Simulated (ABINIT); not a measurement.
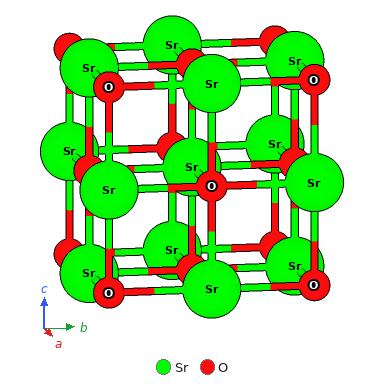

System: SrO, space group Fm-3m (No. 225). The picture shows the conventional cell.

Input file:
```
import json, os
import numpy as np
from ase.eos import EquationOfState
from ase.units import GPa
from ase.calculators.mixing import SumCalculator
from dftd3.ase import DFTD3
from ase.calculators.abinit import Abinit, AbinitProfile
from ase import Atoms

atoms = Atoms(['Sr', 'O'],
              cell=[[0.0, 2.5663, 2.5663], [2.5663, 0.0, 2.5663], [2.5663, 2.5663, 0.0]],
              scaled_positions=[[0.5, 0.5, 0.5], [0.0, 0.0, 0.0]],
              pbc=True)

profile = AbinitProfile(command='abinit', pp_paths=[os.path.abspath('pseudos')])
params = dict(
    pps='pawxml', xc='PBE',
    ecut=625.8619,
    pawecutdg=1224.5124,
    kptopt=1,
    ngkpt=[9, 9, 9],
    nshiftk=1,
    shiftk=[0.0, 0.0, 0.0],
    ixc=15,
    nband=12,
    occopt=3,
    tsmear=0.05,
    nstep=100,
    tolvrs=1e-09,
    prtwf=0,
    prtden=0,
)

cell0 = atoms.cell.copy()
volumes, energies = [], []
for i, x in enumerate([0.94, 0.96, 0.98, 1.0, 1.02, 1.04, 1.06]):
    atoms.set_cell(cell0 * x ** (1 / 3), scale_atoms=True)
    atoms.calc = SumCalculator([Abinit(profile=profile, directory=f'v{i}', **params), DFTD3(method='rpbe', damping='d3zero')])
    volumes.append(atoms.get_volume() / len(atoms))
    dft, disp = atoms.calc.mixer.calcs
    energies.append((dft.get_property('free_energy', atoms) + disp.get_property('energy', atoms)) / len(atoms))
    print(f'{x:5.2f} {volumes[-1]:10.5f} A^3/atom {energies[-1]:14.6f} eV/atom', flush=True)
    json.dump(dict(volumes=volumes, energies=energies), open('results.json', 'w'))
v0, e0, b0 = EquationOfState(volumes, energies, eos='vinet').fit()
print(f'V0 {v0:.4f} A^3/atom  E0 {e0:.6f} eV/atom  B0 {b0 / GPa:.2f} GPa')
```

Run as:
```bash
python run.py
```

Computed with ABINIT 10.8.3: plane-wave DFT, no spin polarisation; energies at scaled volumes of the given cell, shape and fractions fixed, counted from the fit's minimum, third-order Birch-Murnaghan fit. Level: RPBE with D3.

- k mesh: 9×9×9
- occupations: Fermi–Dirac
- smearing width: 0.05 eV
- potentials: JTH PAW PBE v2.0
- wave cutoff: 625.9 eV
- program settings: ecut fine grid 1224.51 eV

Predict the energy against volume. The volume takes the values 15.89, 16.23, 16.56, 16.90, 17.24, 17.58, 17.92 Å³/atom.

A third-order Birch–Murnaghan fit gives V0 = 17.65 Å³/atom, B0 = 76.9 GPa and B′ = 4.4. The energy is 51.22 meV/atom at volume 15.89 Å³/atom and 0.93 meV/atom at 17.92 Å³/atom; the lowest computed point is at volume 17.58 Å³/atom (0.04 meV/atom).

| volume (Å³/atom) | energy (meV/atom) |
| --- | --- |
| 15.89 | 51.22 |
| 16.23 | 32.22 |
| 16.56 | 18.05 |
| 16.90 | 8.28 |
| 17.24 | 2.44 |
| 17.58 | 0.04 |
| 17.92 | 0.93 |

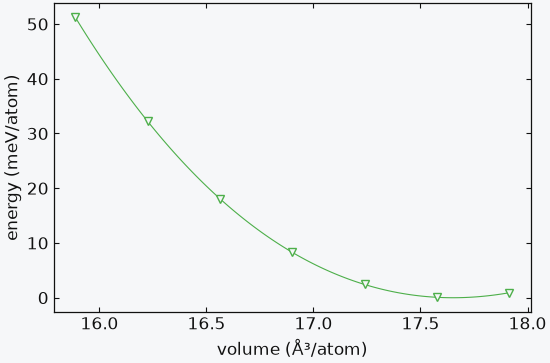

Caveats: pressures at fixed basis lie under the slope of the energies.

The RPBE+D3 equation of state behind this (2 atoms in its input) took 2.5 min on one thread of Arm Neoverse V1. The host was shared, so the time is rough.
